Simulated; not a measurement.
# C₃H₅I: one molecule under many settings

Aim: run C₃H₅I under a spread of inputs, and see what each costs and gives.

Computed with an electronic-structure code, Gaussian basis. Level: the settings change from run to run.

## 1. The geometry

An earlier PBE0-D4 in a triple-zeta def2 set relaxation fixed the geometry. I takes a core potential in def2 sets; no spin-orbit term is included.

SMILES `C/C=C/I`, 9 atoms, charge 0, spin multiplicity 1.

Atoms are counted from 1 here; the program's logs count them from 0.

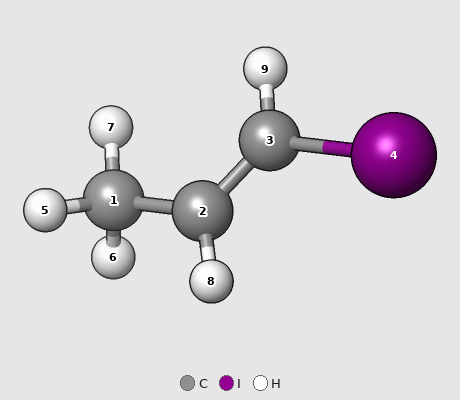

The geometry (carbon grey, iodine purple, hydrogen white); atoms are numbered from 1 in the order of the file.

Geometry (Å):

```mol
C3H5I
  3D, bonds by distance, orders not assigned

  9  8  0  0  0  0  0  0  0  0999 V2000
   -0.0090    1.2292   -0.0331 C   0  0
   -0.4287   -0.1993    0.0445 C   0  0
    0.4198   -1.2128   -0.0084 C   0  0
   -0.1608   -3.2050    0.0993 I   0  0
   -0.3192    1.7720    0.8651 H   0  0
   -0.4848    1.7260   -0.8841 H   0  0
    1.0725    1.3280   -0.1381 H   0  0
   -1.4920   -0.3970    0.1499 H   0  0
    1.4907   -1.0874   -0.1123 H   0  0
  1  2  8  0
  2  3  8  0
  3  4  8  0
  1  5  8  0
  1  6  8  0
  1  7  8  0
  2  8  8  0
  3  9  8  0
M  END
```

## 2. rPW86-PBE/x2c-TZVPPall

in.yaml

```yaml
crystal:
  periodic: [false, false, false]
  atoms:
    - {symbol: C, position_ang: [-0.009045, 1.229175, -0.033059]}
    - {symbol: C, position_ang: [-0.428660, -0.199290, 0.044510]}
    - {symbol: C, position_ang: [0.419810, -1.212787, -0.008426]}
    - {symbol: I, position_ang: [-0.160828, -3.205024, 0.099289]}
    - {symbol: H, position_ang: [-0.319160, 1.771984, 0.865083]}
    - {symbol: H, position_ang: [-0.484789, 1.726032, -0.884109]}
    - {symbol: H, position_ang: [1.072504, 1.327952, -0.138064]}
    - {symbol: H, position_ang: [-1.492042, -0.396996, 0.149908]}
    - {symbol: H, position_ang: [1.490708, -1.087447, -0.112332]}
basis:
  gaussian: {orbitals: x2c-TZVPPall}
hamiltonian: {xc: {name: rPW86-PBE}}
output: {forces: true}
```

Run with:

```
dft run in.yaml --threads 4 --pin off --events-out ev --progress --plain --max-ram 10444MiB
```

Standard output, shortened:

```text
Functional definition: rPW86-PBE
  name "rPW86-PBE"
  cite "Murray, Lee & Langreth, J. Chem. Theory Comput. 5, 2754 (2009) doi:10.1021/ct900365q"
  cite "Perdew, Burke & Ernzerhof, Phys. Rev. Lett. 77, 3865 (1996) doi:10.1103/PhysRevLett.77.3865"
  parent pbe
[...]
1326 factors; their error is unknown
[...]
mean field -196876.95984452 eV, -7235.0948262897 hartree, gradient 7.1e-5 eV, S^2 0.000000; 0 other end points of the search recorded, 0 dependent functions left out
[...]
reference -196876.95994510 eV, -7235.0948299859 hartree; 38, 38 occupied and 185, 185 virtual orbitals, 1326 factors
Total energy: -196876.95994510 eV, -7235.0948299859 hartree
Relativity: scalar
Atom 0 at    -0.009045     1.229175    -0.033059 Å, force     0.014462     0.180539    -0.005190 eV/Å
Atom 1 at    -0.428660    -0.199290     0.044510 Å, force    -0.301730     0.207942     0.021564 eV/Å
Atom 2 at     0.419810    -1.212787    -0.008426 Å, force     0.390055     0.033179    -0.036757 eV/Å
Atom 3 at    -0.160828    -3.205024     0.099289 Å, force    -0.141670    -0.661485     0.030993 eV/Å
Atom 4 at    -0.319160     1.771984     0.865083 Å, force    -0.024496     0.091844     0.085027 eV/Å
Atom 5 at    -0.484789     1.726032    -0.884109 Å, force    -0.040665     0.085945    -0.083482 eV/Å
Atom 6 at     1.072504     1.327952    -0.138064 Å, force     0.111638     0.030224    -0.011262 eV/Å
Atom 7 at    -1.492042    -0.396996     0.149908 Å, force    -0.109365     0.004052     0.010075 eV/Å
Atom 8 at     1.490708    -1.087447    -0.112332 Å, force     0.101771     0.027760    -0.010968 eV/Å
Dipole moment:     0.024879     0.351746    -0.011650 e Å
```

Run time: 6 s. Hardware: 4 threads of Arm Neoverse V1, shared host.

Largest force 0.677 eV/Å, dipole 1.69 D.

## 3. RPA/def2-SVPD

Set apart from the defaults: atoms shaken by 0.03 Å, relativity set to none, high accuracy.

in.yaml

```yaml
crystal:
  periodic: [false, false, false]
  atoms:
    - {symbol: C, position_ang: [0.019312, 1.220055, -0.021402]}
    - {symbol: C, position_ang: [-0.402463, -0.195360, 0.054009]}
    - {symbol: C, position_ang: [0.420869, -1.235067, -0.015223]}
    - {symbol: I, position_ang: [-0.192717, -3.183886, 0.149729]}
    - {symbol: H, position_ang: [-0.349676, 1.765297, 0.868367]}
    - {symbol: H, position_ang: [-0.471471, 1.788092, -0.899800]}
    - {symbol: H, position_ang: [1.065003, 1.315994, -0.221075]}
    - {symbol: H, position_ang: [-1.514777, -0.377791, 0.129476]}
    - {symbol: H, position_ang: [1.448719, -1.050291, -0.073076]}
basis:
  gaussian: {orbitals: def2-SVPD}
hamiltonian: {xc: {name: PBE}, pseudopotentials: {relativity: none}}
correlation: {method: rpa}
accuracy: high
```

The command is unchanged.

Standard output, shortened:

```text
Functional definition: PBE
  name "PBE"
  cite "Perdew, Burke & Ernzerhof, Phys. Rev. Lett. 77, 3865 (1996) doi:10.1103/PhysRevLett.77.3865"
  parent pbe
[...]
2901 factors; integrals over basis functions are off by at most 3.4e-9 eV
[...]
mean field -11285.66287509 eV, -414.7404609626 hartree, gradient 3.0e-8 eV, S^2 0.000000; 0 other end points of the search recorded, 0 dependent functions left out
7 core orbitals not correlated: weight in the atoms' cores, before any rotation towards them, 1.000 or more for the frozen orbitals, at most 0.000 for the correlated occupied ones
reference -11238.75008668 eV, -413.0164477871 hartree; 17, 17 occupied and 111, 111 virtual orbitals, 2901 factors
Total energy: -11263.51754482 eV, -413.9266350859 hartree
```

Wall time 12 s (4 threads of Arm Neoverse V1, shared host); peak memory 0.86 GiB.

## 4. CCSD/x2c-TZVPPall

This run has charge +1, multiplicity 2, correlated electrons set to outside_noble_gas, 1 DIIS vectors.

in.yaml

```yaml
crystal:
  periodic: [false, false, false]
  atoms:
    - {symbol: C, position_ang: [-0.009045, 1.229175, -0.033059]}
    - {symbol: C, position_ang: [-0.428660, -0.199290, 0.044510]}
    - {symbol: C, position_ang: [0.419810, -1.212787, -0.008426]}
    - {symbol: I, position_ang: [-0.160828, -3.205024, 0.099289]}
    - {symbol: H, position_ang: [-0.319160, 1.771984, 0.865083]}
    - {symbol: H, position_ang: [-0.484789, 1.726032, -0.884109]}
    - {symbol: H, position_ang: [1.072504, 1.327952, -0.138064]}
    - {symbol: H, position_ang: [-1.492042, -0.396996, 0.149908]}
    - {symbol: H, position_ang: [1.490708, -1.087447, -0.112332]}
basis:
  gaussian: {orbitals: x2c-TZVPPall}
total_charge: 1
magnetization: {spin_polarized: true, initial_magnetization: 1}
hamiltonian: {xc: {name: HF}}
correlation: {method: ccsd, electrons: outside_noble_gas, diis_vectors: 1}
```

Same command.

Standard output, shortened:

```text
Functional definition: HF
  name "HF"
  cite "Fock, Z. Phys. 61, 126 (1930) doi:10.1007/BF01340294"
  parent pbe
[...]
1557 factors; integrals over basis functions are off by at most 1.0e-3 eV
[...]
mean field -196715.00195638 eV, -7229.1429836798 hartree, gradient 2.2e-6 eV, S^2 0.808146; 10 other end points of the search recorded, 0 dependent functions left out
determinant -196715.00195638 eV, -7229.1429836798 hartree, with singles and doubles -196732.74578766 eV, -7229.7950574518 hartree
determinant -196714.41622470 eV, -7229.1214584375 hartree, with singles and doubles -196732.09324280 eV, -7229.7710768707 hartree
determinant -196712.43028844 eV, -7229.0484766258 hartree, with singles and doubles -196730.41649458 eV, -7229.7094575100 hartree
determinant -196711.97049339 eV, -7229.0315794697 hartree, with singles and doubles -196729.77315037 eV, -7229.6858150464 hartree
26 core orbitals not correlated: weight in the atoms' cores, before any rotation towards them, 1.000 or more for the frozen orbitals, at most 0.000 for the correlated occupied ones
reference -196715.00195638 eV, -7229.1429836798 hartree; 12, 11 occupied and 185, 186 virtual orbitals, 1557 factors
second order -16.39853411 eV of doubles, -0.00000000 eV of singles
cycle   1  -17.50783039 eV  change    -1.2e0 eV  update   2.4e-2
[...]
cycle  14  -17.54644617 eV  change   -6.3e-6 eV  update   1.7e-5
Total energy: -196732.54840255 eV, -7229.7878036831 hartree
Relativity: scalar
```

Run time: 3.4 min. Hardware: 4 threads of Arm Neoverse V1, shared host; peak memory 7 GiB.

⟨S²⟩ 0.808, T1 0.018.

## 5. wB97X-V/def2-SVPD

Edit in.yaml of step 4 so:

```diff
@@ -13,6 +13,4 @@
 basis:
-  gaussian: {orbitals: x2c-TZVPPall}
-total_charge: 1
-magnetization: {spin_polarized: true, initial_magnetization: 1}
-hamiltonian: {xc: {name: HF}}
-correlation: {method: ccsd, electrons: outside_noble_gas, diis_vectors: 1}
+  gaussian: {orbitals: def2-SVPD}
+hamiltonian: {xc: {name: wB97X-V}}
+output: {forces: true}
```

The command is unchanged.

Standard output, shortened:

```text
Functional definition: wB97X-V
  name "wB97X-V"
  cite "Mardirossian & Head-Gordon, Phys. Chem. Chem. Phys. 16, 9904 (2014) doi:10.1039/C3CP54374A"
  cite "Becke, J. Chem. Phys. 107, 8554 (1997) doi:10.1063/1.475007"
  cite "Vydrov & Van Voorhis, J. Chem. Phys. 133, 244103 (2010) doi:10.1063/1.3521275"
[...]
      + integral(e_c_pw_opposite_spin*poly(b97_u_opposite, cos0, cos1)) + vv10(b, c)
1444 factors; integrals over basis functions are off by at most 1.1e-3 eV
477 factors; integrals over basis functions are off by at most 4.1e-5 eV
[...]
mean field -11289.31016068 eV, -414.8744962356 hartree, gradient 3.4e-5 eV, S^2 0.000000; 0 other end points of the search recorded, 0 dependent functions left out
[...]
reference -11289.31015774 eV, -414.8744961278 hartree; 24, 24 occupied and 111, 111 virtual orbitals, 1444 factors
Total energy: -11289.31015774 eV, -414.8744961278 hartree
Atom 0 at    -0.009045     1.229175    -0.033059 Å, force    -0.008035     0.143442    -0.001972 eV/Å
Atom 1 at    -0.428660    -0.199290     0.044510 Å, force    -0.125201     0.189396     0.005330 eV/Å
Atom 2 at     0.419810    -1.212787    -0.008426 Å, force     0.112049    -0.337165    -0.000638 eV/Å
Atom 3 at    -0.160828    -3.205024     0.099289 Å, force    -0.098859    -0.296780     0.017244 eV/Å
Atom 4 at    -0.319160     1.771984     0.865083 Å, force    -0.076391     0.132396     0.227651 eV/Å
Atom 5 at    -0.484789     1.726032    -0.884109 Å, force    -0.118629     0.119267    -0.215788 eV/Å
Atom 6 at     1.072504     1.327952    -0.138064 Å, force     0.290608     0.022000    -0.028005 eV/Å
Atom 7 at    -1.492042    -0.396996     0.149908 Å, force    -0.330394    -0.066704     0.032753 eV/Å
Atom 8 at     1.490708    -1.087447    -0.112332 Å, force     0.354853     0.094147    -0.036576 eV/Å
Dipole moment:     0.023573     0.407431    -0.013008 e Å
```

Run time: 6 s. Hardware: 4 threads of Arm Neoverse V1, shared host; peak memory 0.48 GiB.

Largest force 0.369 eV/Å, dipole 1.96 D.

(Continued in part 2 of 2.)
